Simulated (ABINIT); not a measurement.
AlN (F-43m), treated twice.

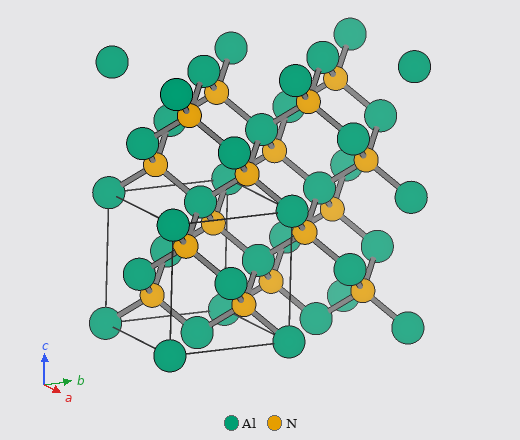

The structure (aluminium teal, nitrogen orange). Bonds to atoms that aren't drawn are left out. 1×2×2 conventional cells are drawn. Some periodic images of atoms are drawn too.

```xyz
2
Lattice="0.0000 2.1840 2.1840 2.1840 0.0000 2.1840 2.1840 2.1840 0.0000" Properties=species:S:1:pos:R:3 pbc="T T T"
Al    0.0000    0.0000    0.0000
N     3.2760    3.2760    3.2760
```

The cell and positions are those that the Materials Project relaxed with its own functionals (PBE, PBE+U or r2SCAN), kept fixed. This is not the form that AlN usually takes at ambient conditions.

The first (ABINIT, G0W0 on PBE, norm-conserving files, 6×6×6 mesh, 99 bands, screening to 217.7 eV, Godby-Needs plasmon pole) moved the gap on the mesh from 3.32 eV to 4.52 eV.

**Question.** What gap does the second give (ABINIT, QSGW on PBE, norm-conserving files, 6×6×6 mesh, 99 bands, screening to 217.7 eV, Godby-Needs plasmon pole, carried to self-consistency)?

5.52 eV, that is +1.00 eV from the first. Updating levels and orbitals weakens the screening, and without vertex terms the gap overshoots.

In the updated screening the q = 0 part is built from Kohn-Sham bands under a rigid shift, the other q from the quasiparticle levels.

Measured cost of this study's runs, whether or not they are used above (ABINIT, PBE, AlN, 2 atoms, cutoff 36 Ha), all on 4 MPI ranks of Intel Xeon Platinum 8375C at 2.90GHz (Ice Lake), shared host:

| run | k-mesh | bands | screening cutoff | frequencies | runs | wall time |
| --- | --- | --- | --- | --- | --- | --- |
| SCF | 8×8×8 | – | – | – | 1 | 4.5 s |
| states at fixed density | 6×6×6 | 107 | – | – | 1 | 9.4 s |
| screening | 6×6×6 | 99 | 8 Ha | plasmon pole | 1 | 40 s |
| G0W0 self-energy | 6×6×6 | 99 | 8 Ha | plasmon pole | 1 | 9.8 s |
| QSGW self-energy, one cycle | 6×6×6 | 99 | 8 Ha | plasmon pole | 9 | 9.8 to 13 min each |
| screening, one cycle | 6×6×6 | 99 | 8 Ha | plasmon pole | 16 | 3 to 40 s each |

Each time is that of one step. Some steps read the files of earlier runs, which need not all be listed here.

[Paths, hosts, dates, memory and timing lines, banners, echoed tables and standing remarks are left out of the program output.]

[Logs are printed without paths, hosts, clocks, repeated set-up lines and the standing remarks that a program may print on its own settings, such as how far it seeks lower states.]

[Runs of the session that timed out or met a known fault of the program may be left out.]

[Hosts, paths, dates, database ids (printed as entryN), source tags and the programs' standing remarks are cut or masked in the printed files.]

[G0W0 gaps are taken among the corrected bands and points alone; a level outside them can change the order at an edge.]

[Where the unnamed code stands beside ABINIT at settings called matched, ABINIT's density can come from a denser mesh and the files from another edition; pairs whose starting gaps differed by over 0.03 eV were left out, so agreement reads better than it is.]
